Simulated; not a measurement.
**O_i (8-fold void) in Al2O3 (R-3c), charge 0**

Wanted: the geometry of O_i (8-fold void) at charge 0 in Al2O3 (R-3c), and the states that it brings. We take a cell of 80 host atoms with 1 O put in.

Program: an electronic-structure code. Level of theory: plane-wave PAW DFT, PBEsol; relaxation and single points of a defect supercell. Results are calculated unless marked as measured.

## Step 1: The starting structure

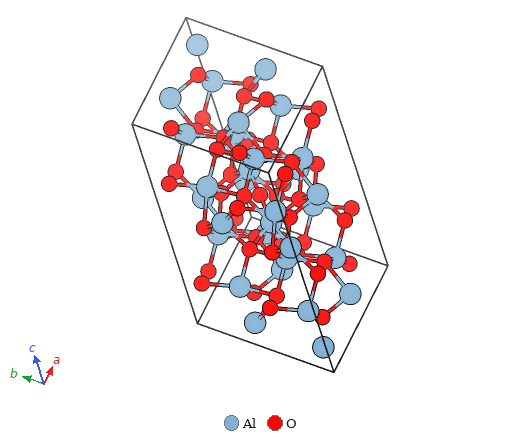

The cell as given, slightly off an axis (aluminium light blue, oxygen red). Bonds to atoms that aren't drawn are left out.

The cell holds 81 atoms: 32 Al and 49 O. Its edges and angles: a = 10.280 Å, b = 10.280 Å, c = 10.280 Å, α = 55.3°, β = 55.3°, γ = 55.3°. It derives from Al2O3 (space group R-3c). Nearest the centre at fractional (0.495, 0.496, 0.009): O81 at 0.00 Å, Al63 at 1.93 Å, Al12 at 1.93 Å, O47 at 1.93 Å, O10 at 1.93 Å, O59 at 1.98 Å, O28 at 1.99 Å, O75 at 2.04 Å.

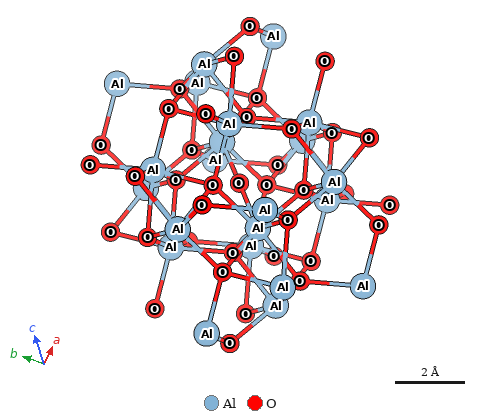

The atoms within 5 Å of the centre.

Screening for the image-charge correction: ε∞ = (3.30, 3.30, 3.26), ε0 = (9.72, 9.72, 11.81), from a response run on this crystal (DFPT, PBEsol) at that run's own cell.

The cell's shortest repeat is 9.5 Å.

## Step 2: Relaxation, PBEsol

Each atom starts 0.05 Å or so off its site in a random direction. Forces are taken at one point at (¼, ¼, ¼).

A first try with fixed occupations did not converge (80 cycles in all, 20 s). This run has a Fermi–Dirac width of 0.01 eV.

The input, q0.relax_smeared/input.yaml:

```yaml
crystal:
  lattice:
    - [4.77386743, 2.75619364, 8.67653806]
    - [-4.77386743, 2.75619364, 8.67653806]
    - [0.0, -5.51238729, 8.67653806]
  atoms:
    - { symbol: Al, position: [0.32396044, 0.32396044, 0.32396044] }
    - { symbol: Al, position: [0.42603956, 0.42603956, 0.42603956] }
    - { symbol: Al, position: [0.07396044, 0.07396044, 0.07396044] }
    - { symbol: Al, position: [0.17603956, 0.17603956, 0.17603956] }
    - { symbol: O, position: [0.22207012, 0.02792988, 0.375] }
    - { symbol: O, position: [0.47207012, 0.125, 0.27792988] }
    - { symbol: O, position: [0.02792988, 0.375, 0.22207012] }
    - { symbol: O, position: [0.375, 0.22207012, 0.02792988] }
    - { symbol: O, position: [0.125, 0.27792988, 0.47207012] }
    - { symbol: O, position: [0.27792988, 0.47207012, 0.125] }
    - { symbol: Al, position: [0.32396044, 0.32396044, 0.82396044] }
    - { symbol: Al, position: [0.42603956, 0.42603956, 0.92603956] }
    - { symbol: Al, position: [0.07396044, 0.07396044, 0.57396044] }
    - { symbol: Al, position: [0.17603956, 0.17603956, 0.67603956] }
    - { symbol: O, position: [0.22207012, 0.02792988, 0.875] }
    - { symbol: O, position: [0.47207012, 0.125, 0.77792988] }
    - { symbol: O, position: [0.02792988, 0.375, 0.72207012] }
    - { symbol: O, position: [0.375, 0.22207012, 0.52792988] }
    - { symbol: O, position: [0.125, 0.27792988, 0.97207012] }
    - { symbol: O, position: [0.27792988, 0.47207012, 0.625] }
    - { symbol: Al, position: [0.32396044, 0.82396044, 0.32396044] }
    - { symbol: Al, position: [0.42603956, 0.92603956, 0.42603956] }
    - { symbol: Al, position: [0.07396044, 0.57396044, 0.07396044] }
    - { symbol: Al, position: [0.17603956, 0.67603956, 0.17603956] }
    - { symbol: O, position: [0.22207012, 0.52792988, 0.375] }
    - { symbol: O, position: [0.47207012, 0.625, 0.27792988] }
    - { symbol: O, position: [0.02792988, 0.875, 0.22207012] }
    - { symbol: O, position: [0.375, 0.72207012, 0.02792988] }
    - { symbol: O, position: [0.125, 0.77792988, 0.47207012] }
    - { symbol: O, position: [0.27792988, 0.97207012, 0.125] }
    - { symbol: Al, position: [0.32396044, 0.82396044, 0.82396044] }
    - { symbol: Al, position: [0.42603956, 0.92603956, 0.92603956] }
    - { symbol: Al, position: [0.07396044, 0.57396044, 0.57396044] }
    - { symbol: Al, position: [0.17603956, 0.67603956, 0.67603956] }
    - { symbol: O, position: [0.22207012, 0.52792988, 0.875] }
    - { symbol: O, position: [0.47207012, 0.625, 0.77792988] }
    - { symbol: O, position: [0.02792988, 0.875, 0.72207012] }
    - { symbol: O, position: [0.375, 0.72207012, 0.52792988] }
    - { symbol: O, position: [0.125, 0.77792988, 0.97207012] }
    - { symbol: O, position: [0.27792988, 0.97207012, 0.625] }
    - { symbol: Al, position: [0.82396044, 0.32396044, 0.32396044] }
    - { symbol: Al, position: [0.92603956, 0.42603956, 0.42603956] }
    - { symbol: Al, position: [0.57396044, 0.07396044, 0.07396044] }
    - { symbol: Al, position: [0.67603956, 0.17603956, 0.17603956] }
    - { symbol: O, position: [0.72207012, 0.02792988, 0.375] }
    - { symbol: O, position: [0.97207012, 0.125, 0.27792988] }
    - { symbol: O, position: [0.52792988, 0.375, 0.22207012] }
    - { symbol: O, position: [0.875, 0.22207012, 0.02792988] }
    - { symbol: O, position: [0.625, 0.27792988, 0.47207012] }
    - { symbol: O, position: [0.77792988, 0.47207012, 0.125] }
    - { symbol: Al, position: [0.82396044, 0.32396044, 0.82396044] }
    - { symbol: Al, position: [0.92603956, 0.42603956, 0.92603956] }
    - { symbol: Al, position: [0.57396044, 0.07396044, 0.57396044] }
    - { symbol: Al, position: [0.67603956, 0.17603956, 0.67603956] }
    - { symbol: O, position: [0.72207012, 0.02792988, 0.875] }
    - { symbol: O, position: [0.97207012, 0.125, 0.77792988] }
    - { symbol: O, position: [0.52792988, 0.375, 0.72207012] }
    - { symbol: O, position: [0.875, 0.22207012, 0.52792988] }
    - { symbol: O, position: [0.625, 0.27792988, 0.97207012] }
    - { symbol: O, position: [0.77792988, 0.47207012, 0.625] }
    - { symbol: Al, position: [0.82396044, 0.82396044, 0.32396044] }
    - { symbol: Al, position: [0.92603956, 0.92603956, 0.42603956] }
    - { symbol: Al, position: [0.57396044, 0.57396044, 0.07396044] }
    - { symbol: Al, position: [0.67603956, 0.67603956, 0.17603956] }
    - { symbol: O, position: [0.72207012, 0.52792988, 0.375] }
    - { symbol: O, position: [0.97207012, 0.625, 0.27792988] }
    - { symbol: O, position: [0.52792988, 0.875, 0.22207012] }
    - { symbol: O, position: [0.875, 0.72207012, 0.02792988] }
    - { symbol: O, position: [0.625, 0.77792988, 0.47207012] }
    - { symbol: O, position: [0.77792988, 0.97207012, 0.125] }
    - { symbol: Al, position: [0.82396044, 0.82396044, 0.82396044] }
    - { symbol: Al, position: [0.92603956, 0.92603956, 0.92603956] }
    - { symbol: Al, position: [0.57396044, 0.57396044, 0.57396044] }
    - { symbol: Al, position: [0.67603956, 0.67603956, 0.67603956] }
    - { symbol: O, position: [0.72207012, 0.52792988, 0.875] }
    - { symbol: O, position: [0.97207012, 0.625, 0.77792988] }
    - { symbol: O, position: [0.52792988, 0.875, 0.72207012] }
    - { symbol: O, position: [0.875, 0.72207012, 0.52792988] }
    - { symbol: O, position: [0.625, 0.77792988, 0.97207012] }
    - { symbol: O, position: [0.77792988, 0.97207012, 0.625] }
    - { symbol: O, position: [0.494839, 0.495925, 0.009237] }
  host:
    repeats: [2, 2, 2]
    atoms:
      - { symbol: Al, position: [0.64792089, 0.64792089, 0.64792089] }
      - { symbol: Al, position: [0.85207911, 0.85207911, 0.85207911] }
      # ... 8 more atoms of the perfect host
basis:
  ecutwfc: 420
  xc_grid: 2
hamiltonian:
  xc: pbesol
kpoints:
  mp_grid: { grid: [1, 1, 1], shift: [0.25, 0.25, 0.25] }
scf:
  occupations: { method: fermi_dirac, width: 0.01 }
  max_iter: 80
output:
  forces: true
  charged_corrections:
    epsilon: [3.3, 3.3, 3.26]
    static_epsilon: [9.72, 9.72, 11.81]
    defect_position: [0.494839, 0.495925, 0.009237]
relax:
  f_tol: 0.02
  max_steps: 80
  random_displacement: { amplitude: 0.05, seed: 7957 }
checkpoint:
  write: "../q0.relax_smeared.run"
  compress: false
  write_wavefunctions: true
  write_every: 100000
```

Run with:

```console
$ dft run input.yaml --threads 8 --pin off --max-ram 22609MiB --backend cpu --events-out ev --progress --plain --runs-dir out
```

Numbers of over 12 decimals in the logs are rounded to 6 here.

What it wrote:

```text
[... repeated set-up lines and file paths are left out, and long positions are rounded to six places ...]
Engine: dft, aarch64-unknown-linux-gnu
Pseudopotentials: kind: paw
Pseudopotential: Al, paw, valence charge 3, recommended cutoff 420 eV (normal), Al.paw
Pseudopotential: O, paw, valence charge 6, recommended cutoff 420 eV (normal), O.paw
Functional definition: PBEsol
  exchange = pbesol_x
  correlation = pbesol_c
Crystal: 81 atoms, lattice volume = 684.980 Å³
Basis set: ecut = 420 eV, 13367 PW (Γ), exchange–correlation on 144×144×144 points (8 copies of the dense FFT grid, shifted against one another)
Bands: 276, of which v1, the nominal top of the filled ones, is band 195 counted from 1 (194 counted from 0)
Symmetry: 1 space group operations
k-points: 1
Non-local potential: Al, projectors of the file, l = 0: 2, l = 1: 2, l = 2: 1
Non-local potential: O, projectors of the file, l = 0: 2, l = 1: 2, l = 2: 1
PAW form: soft (Blöchl's): semilocal exchange-correlation on the pseudo side does not see the compensation charge
PAW frozen core: Al, regenerated for the run's functional, and the local potential with it (the file was generated under x = pbe(κ = 0.804, μ = 0.219515), c = pbe(β = 0.066725))
PAW frozen core: O, regenerated for the run's functional, and the local potential with it (the file was generated under x = pbe(κ = 0.804, μ = 0.219515), c = pbe(β = 0.066725))
PAW one-centre angular grid: Al, 110 points (default); XC on 64 Gauss nodes
PAW one-centre angular grid: O, 110 points (default); XC on 64 Gauss nodes
Initial density: superposition of atomic densities (neutral atoms: chi_scale 0, normalization atom), corrected by the library's trained network
Initial wavefunctions: pseudopotential atomic-orbital guess
Functional: x = pbesol(κ = 0.804, μ = 0.123457), c = pbesol(β = 0.046)
SCF iter   1: F=—  HF=-44379.355153 eV  |F-HF|=—  |Δ(HF+E_count)|=         —  Δρ=2.66e-2  dr2=2.45e0  ethr=1.77e-3  ⟨swp⟩=7.0  Hψ=1338  notcnv=0  defer=35
preconditioner: auto → Resta (q_TF=auto, 2.484 Å⁻¹)  ε∞=3.7  [insulator: Δε(μ)=0.070 eV  Ē_g=17.130 eV  σ=0.010 eV  W_gap=0.94  n_scr=174 (ndim 8)  ℏωp=28.0 eV  f_vac=0.000  D(μ)=11.20/eV (n_scr^D=58)  ε∞_Penn≈3.7]
SCF iter   2: F=—  HF=-44379.278732 eV  |F-HF|=—  |Δ(HF+E_count)|=   7.64e-2  Δρ=3.65e-2  dr2=2.91e0  ethr=6.29e-4  ⟨swp⟩=2.0  Hψ=474  notcnv=0  defer=72
SCF iter   3: F=—  HF=-44378.887395 eV  |F-HF|=—  |Δ(HF+E_count)|=   3.91e-1  Δρ=5.65e-3  dr2=1.80e-1  ethr=6.29e-4  ⟨swp⟩=2.0  Hψ=352  notcnv=0  defer=72
SCF iter   4: F=—  HF=-44378.880077 eV  |F-HF|=—  |Δ(HF+E_count)|=   7.32e-3  Δρ=2.00e-2  dr2=8.00e-1  ethr=4.61e-5  ⟨swp⟩=2.0  Hψ=360  notcnv=0  defer=72
SCF iter   5: F=—  HF=-44378.855357 eV  |F-HF|=—  |Δ(HF+E_count)|=   2.47e-2  Δρ=8.03e-3  dr2=1.84e-1  ethr=4.61e-5  ⟨swp⟩=1.0  Hψ=318  notcnv=0  defer=72
SCF iter   6: F=—  HF=-44378.897703 eV  |F-HF|=—  |Δ(HF+E_count)|=   4.23e-2  Δρ=2.67e-2  dr2=1.50e0  ethr=4.61e-5  ⟨swp⟩=2.0  Hψ=205  notcnv=0  defer=72  recentre
SCF iter   7: F=—  HF=-44378.886339 eV  |F-HF|=—  |Δ(HF+E_count)|=   1.14e-2  Δρ=2.04e-2  dr2=9.37e-1  ethr=4.61e-5  ⟨swp⟩=2.0  Hψ=351  notcnv=0  defer=72
SCF iter   8: F=—  HF=-44378.876743 eV  |F-HF|=—  |Δ(HF+E_count)|=   9.60e-3  Δρ=1.91e-2  dr2=8.23e-1  ethr=4.61e-5  ⟨swp⟩=1.0  Hψ=204  notcnv=0  defer=72
SCF iter   9: F=—  HF=-44378.850961 eV  |F-HF|=—  |Δ(HF+E_count)|=   2.58e-2  Δρ=4.34e-3  dr2=4.71e-2  ethr=4.61e-5  ⟨swp⟩=1.0  Hψ=204  notcnv=0  defer=72
SCF iter  10: F=—  HF=-44378.856014 eV  |F-HF|=—  |Δ(HF+E_count)|=   5.05e-3  Δρ=1.13e-2  dr2=2.95e-1  ethr=1.21e-5  ⟨swp⟩=1.0  Hψ=204  notcnv=0  defer=72  recentre
SCF iter  11: F=—  HF=-44378.850937 eV  |F-HF|=—  |Δ(HF+E_count)|=   5.08e-3  Δρ=4.27e-3  dr2=4.62e-2  ethr=1.21e-5  ⟨swp⟩=1.0  Hψ=204  notcnv=0  defer=72
SCF iter  12: F=—  HF=-44378.850645 eV  |F-HF|=—  |Δ(HF+E_count)|=   2.92e-4  Δρ=3.28e-3  dr2=2.82e-2  ethr=1.19e-5  ⟨swp⟩=1.0  Hψ=204  notcnv=0  defer=72
SCF iter  13: F=—  HF=-44378.850220 eV  |F-HF|=—  |Δ(HF+E_count)|=   4.26e-4  Δρ=4.38e-4  dr2=1.32e-3  ethr=7.24e-6  ⟨swp⟩=1.0  Hψ=204  notcnv=0  defer=72
SCF iter  14: F=—  HF=-44378.850668 eV  |F-HF|=—  |Δ(HF+E_count)|=   4.48e-4  Δρ=5.25e-4  dr2=1.72e-3  ethr=3.40e-7  ⟨swp⟩=1.0  Hψ=204  notcnv=0  defer=72
SCF iter  15: F=—  HF=-44378.850912 eV  |F-HF|=—  |Δ(HF+E_count)|=   2.45e-4  Δρ=3.04e-3  dr2=1.81e-2  ethr=3.40e-7  ⟨swp⟩=1.0  Hψ=204  notcnv=0  defer=72  recentre
SCF iter  16: F=—  HF=-44378.850597 eV  |F-HF|=—  |Δ(HF+E_count)|=   3.15e-4  Δρ=5.17e-4  dr2=1.54e-3  ethr=3.40e-7  ⟨swp⟩=1.0  Hψ=204  notcnv=0  defer=72
SCF iter  17: F=—  HF=-44378.850549 eV  |F-HF|=—  |Δ(HF+E_count)|=   4.77e-5  Δρ=5.18e-4  dr2=7.29e-4  ethr=3.40e-7  ⟨swp⟩=1.0  Hψ=204  notcnv=0  defer=72
SCF iter  18: F=—  HF=-44378.850520 eV  |F-HF|=—  |Δ(HF+E_count)|=   2.96e-5  Δρ=3.59e-4  dr2=6.71e-4  ethr=1.87e-7  ⟨swp⟩=1.0  Hψ=204  notcnv=0  defer=72
SCF iter  19: F=—  HF=-44378.850501 eV  |F-HF|=—  |Δ(HF+E_count)|=   1.89e-5  Δρ=6.17e-4  dr2=1.53e-3  ethr=1.72e-7  ⟨swp⟩=1.0  Hψ=204  notcnv=0  defer=72  recentre
SCF iter  20: F=—  HF=-44378.850459 eV  |F-HF|=—  |Δ(HF+E_count)|=   4.17e-5  Δρ=1.17e-4  dr2=1.22e-4  ethr=1.72e-7  ⟨swp⟩=1.0  Hψ=204  notcnv=0  defer=72
[...]
relax step   9: F+E_penalty+E_count = -44382.81661103 eV  Δ(F+E_penalty+E_count) = +8.371e-3 eV  max|allowed force component| = 4.020e-1 eV/Å  Δτ_max = 0.0894 Å  (13 SCF iters, dr2 threshold 1.00e-4 eV, rejected (line search))
relax step  10: F+E_penalty+E_count = -44383.02327423 eV  Δ(F+E_penalty+E_count) = -1.983e-1 eV  max|allowed force component| = 1.014e0 eV/Å  Δτ_max = 0.0435 Å  (8 SCF iters, accepted)
relax step  11: F+E_penalty+E_count = -44383.27629999 eV  Δ(F+E_penalty+E_count) = -2.530e-1 eV  max|allowed force component| = 1.308e0 eV/Å  Δτ_max = 0.0975 Å  (6 SCF iters, dr2 threshold 1.00e-4 eV, accepted)
relax step  12: F+E_penalty+E_count = -44383.55197647 eV  Δ(F+E_penalty+E_count) = -2.757e-1 eV  max|allowed force component| = 1.359e0 eV/Å  Δτ_max = 0.1438 Å  (6 SCF iters, dr2 threshold 1.00e-4 eV, accepted)
relax step  13: F+E_penalty+E_count = -44383.73455800 eV  Δ(F+E_penalty+E_count) = -1.826e-1 eV  max|allowed force component| = 3.762e0 eV/Å  Δτ_max = 0.1949 Å  (6 SCF iters, dr2 threshold 1.00e-4 eV, accepted)
relax step  14: F+E_penalty+E_count = -44384.27659396 eV  Δ(F+E_penalty+E_count) = -5.420e-1 eV  max|allowed force component| = 2.507e0 eV/Å  Δτ_max = 0.2000 Å  (6 SCF iters, dr2 threshold 1.00e-4 eV, accepted)
relax step  15: F+E_penalty+E_count = -44384.71844878 eV  Δ(F+E_penalty+E_count) = -4.419e-1 eV  max|allowed force component| = 8.016e-1 eV/Å  Δτ_max = 0.2000 Å  (6 SCF iters, dr2 threshold 1.00e-4 eV, accepted)
relax step  16: F+E_penalty+E_count = -44384.82257086 eV  Δ(F+E_penalty+E_count) = -1.041e-1 eV  max|allowed force component| = 3.453e-1 eV/Å  Δτ_max = 0.2000 Å  (6 SCF iters, dr2 threshold 6.57e-5 eV, accepted)
relax step  17: F+E_penalty+E_count = -44384.87757339 eV  Δ(F+E_penalty+E_count) = -5.500e-2 eV  max|allowed force component| = 8.087e-1 eV/Å  Δτ_max = 0.2000 Å  (6 SCF iters, dr2 threshold 1.22e-5 eV, accepted)
relax step  18: F+E_penalty+E_count = -44384.91327036 eV  Δ(F+E_penalty+E_count) = -3.570e-2 eV  max|allowed force component| = 1.366e0 eV/Å  Δτ_max = 0.1951 Å  (6 SCF iters, dr2 threshold 1.00e-4 eV, accepted)
relax step  19: F+E_penalty+E_count = -44385.19483778 eV  Δ(F+E_penalty+E_count) = -2.816e-1 eV  max|allowed force component| = 5.724e-1 eV/Å  Δτ_max = 0.2000 Å  (6 SCF iters, dr2 threshold 1.00e-4 eV, accepted)
relax step  20: F+E_penalty+E_count = -44385.23118681 eV  Δ(F+E_penalty+E_count) = -3.635e-2 eV  max|allowed force component| = 1.393e-1 eV/Å  Δτ_max = 0.0340 Å  (6 SCF iters, dr2 threshold 5.75e-5 eV, accepted)
relax step  21: F+E_penalty+E_count = -44385.23264807 eV  Δ(F+E_penalty+E_count) = -1.461e-3 eV  max|allowed force component| = 1.822e-2 eV/Å  Δτ_max = 0.0066 Å  (6 SCF iters, dr2 threshold 1.21e-6 eV, accepted)
[...]
relax step  22: F+E_penalty+E_count = -44385.23264807 eV  Δ(F+E_penalty+E_count) = -6.257e-10 eV  max|allowed force component| = 1.823e-2 eV/Å  Δτ_max = 0.0000 Å  (6 SCF iters, accepted)
NSCF: frozen V_eff on 1 k-points
the band table was solved once a step of the walk had ended and its energy, with any forces and stress, was formed, with the checks that follow a solve (1295 applications of the Hamiltonian). They found nothing against the state; [...]
SCF converged after 6 iterations
Free energy (F): -44385.232648 eV
Harris-Foulkes:  -44385.232648 eV  (|F-HF|=0.00e0)
Internal energy: -44385.232648 eV  (E = F + TS)
E sigma→0 (E₀):  -44385.232648 eV
Fermi energy:    10.727190 eV
--- Per-component energies (eV) ---
  E_band       = 508.002676
  E_kinetic    = 9615.075450
  E_local      = -16133.468134  (includes V_loc(G=0)·N_el)
  E_nonlocal   = 2663.051499
  E_hartree    = 5951.737536
  E_xc         = -4922.841127
  E_vxc        = -5638.697513  (∫ρ·V_xc dr)
  E_paw        = -22047.941106  (= ΣΔE_a)
  E_vpaw       = -1901.557311  (= ΣTr[D̂ρ^β])
  E_aug_tail   = 0.123608  (compensation charges beyond the density's cutoff)
  E_ewald      = -19513.311929
  E_core_change = 2.341556  (= ΣΔE_core)
  E_smearing   = -0.000000  (= −TS)
  E_closure    = 0.000000  (closes the sum)
  Σ components = -44385.232648   (vs F -44385.232648, Δ=0.00e0)
--- Forces (eV/Å), atoms counted from 1 ---
  atom   1  Al     0.00046841    -0.00139949    -0.00079643
  atom   2  Al     0.00042194    -0.00150032     0.00030986
  [... 7 atoms left out ...]
  atom  10  O      0.00198880     0.00111123     0.00028733
  [... 1 atom left out ...]
  atom  12  Al     0.00674992    -0.00555467    -0.00871906
  [... 15 atoms left out ...]
  atom  28  O      0.00170511     0.00088989     0.00090937
  [... 7 atoms left out ...]
  atom  36  O     -0.01644325     0.00601581    -0.01822908
  [... 10 atoms left out ...]
  atom  47  O      0.00045857     0.00244424    -0.00183676
  [... 11 atoms left out ...]
  atom  59  O     -0.00116132    -0.00219485     0.00121342
  [... 3 atoms left out ...]
  atom  63  Al    -0.00438438    -0.00491569     0.00193683
  [... 11 atoms left out ...]
  atom  75  O      0.00460693     0.00319963     0.00919157
  [... 5 atoms left out ...]
  atom  81  O      0.01784203    -0.01610940     0.01712419
  max |Σ_I F_I| component: 4.22e-7 eV/Å
--- Band table (eV) ---
  k-point 0: bands = ["-14.0132", "-11.3482", "-10.8546", "-10.4611", [... 268 left out ...] "20.6981", "20.7647", "20.7989", "20.8331"]
--- Relaxed structure (22 steps of the walk, 21 accepted, 0 SCFs on fresh bases) ---
  F+E_penalty+E_count = -44385.23264807 eV   max|allowed force component| = 1.823e-2 eV/Å
  atoms:
    - { symbol: Al, position: [0.324812, 0.322642, 0.326312] }
    - { symbol: Al, position: [0.428021, 0.424674, 0.427031] }
    [... 7 atoms left out ...]
    - { symbol: O, position: [0.276374, 0.468811, 0.129609] }
    [... 1 atom left out ...]
    - { symbol: Al, position: [0.428166, 0.410414, 0.938410] }
    [... 15 atoms left out ...]
    - { symbol: O, position: [0.370635, 0.728014, 0.035531] }
    [... 7 atoms left out ...]
    - { symbol: O, position: [0.409268, 0.670576, 0.740880] }
    [... 10 atoms left out ...]
    - { symbol: O, position: [0.529540, 0.373922, 0.222269] }
    [... 11 atoms left out ...]
    - { symbol: O, position: [0.631151, 0.265398, 0.978614] }
    [... 3 atoms left out ...]
    - { symbol: Al, position: [0.574514, 0.573579, 0.076184] }
    [... 11 atoms left out ...]
    - { symbol: O, position: [0.734264, 0.524238, 0.879229] }
    [... 5 atoms left out ...]
    - { symbol: O, position: [0.512658, 0.576679, -0.155751] }
```

Elapsed: 2.1 min, on 8 threads of Arm Neoverse V2, shared host; peak memory 1.4 GiB; 15 min of CPU time.

[end of part 1 of 2]

[Logs are printed without paths, hosts, clocks, repeated set-up lines and the standing remarks that a program may print on its own settings, such as how far it seeks lower states.]

[Hosts, paths, dates, database ids (printed as entryN), source tags and the programs' standing remarks are cut or masked in the printed files.]

[A defect's name tells the site on which it was built; relaxed atoms can leave that site.]

[For some hosts the program warned that the k-mesh of the response run may be too coarse for force constants and the static dielectric constant; such warnings are not shown here.]
